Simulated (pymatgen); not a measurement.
# X-ray and neutron powder patterns of ScOF

ScOF (space group P4/nmm, No. 129); a = 3.628 Å and c = 5.172 Å (computed by DFT). The two patterns below are simulations from the same structure, for Ag Kα radiation (0.5609 Å) and neutrons of 1 Å (without magnetic scattering). The axis Q = 4π sin θ/λ doesn’t depend on the wavelength, so lines of the same planes stand at the same place.

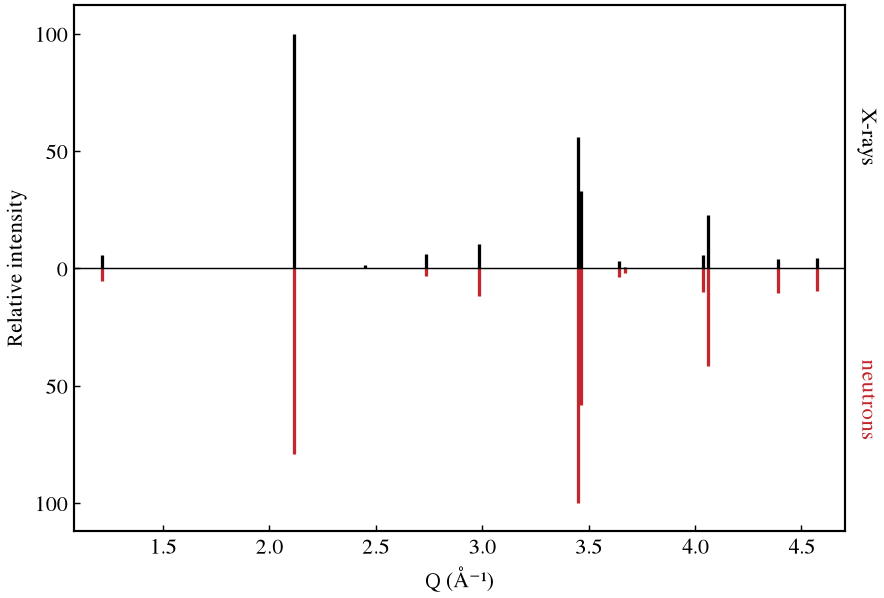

In the range that both cover, (101) (d = 2.970 Å) is the strongest line with X-rays and (112) (d = 1.821 Å) with neutrons. (112) goes from 56 % with X-rays to 100 % with neutrons. X-rays scatter from electrons, so Sc with 21 of them outweighs O with 8, and the atoms' scattering falls off towards high Q. Neutrons scatter from nuclei, without such a fall-off, and with scattering lengths that have nothing to do with the number of electrons: 12.3 fm for Sc, 5.7 fm for F and 5.8 fm for O. The X-ray pattern was computed with B factors of 1.6 to 2.2 Å², the neutron pattern with a B factor of 0.5 Å². Both patterns are scaled to their strongest line in the range shown; lines under about 0.5 % are missing. The run says nothing on whether this crystal structure is the stable one.

What the underlying runs cost (pymatgen, ScOF), all on 1 thread of Arm Neoverse V1, shared host:

| run | wall time |
| --- | --- |
| X-ray powder pattern | 1.5 s |
| neutron powder pattern | 1.5 s |
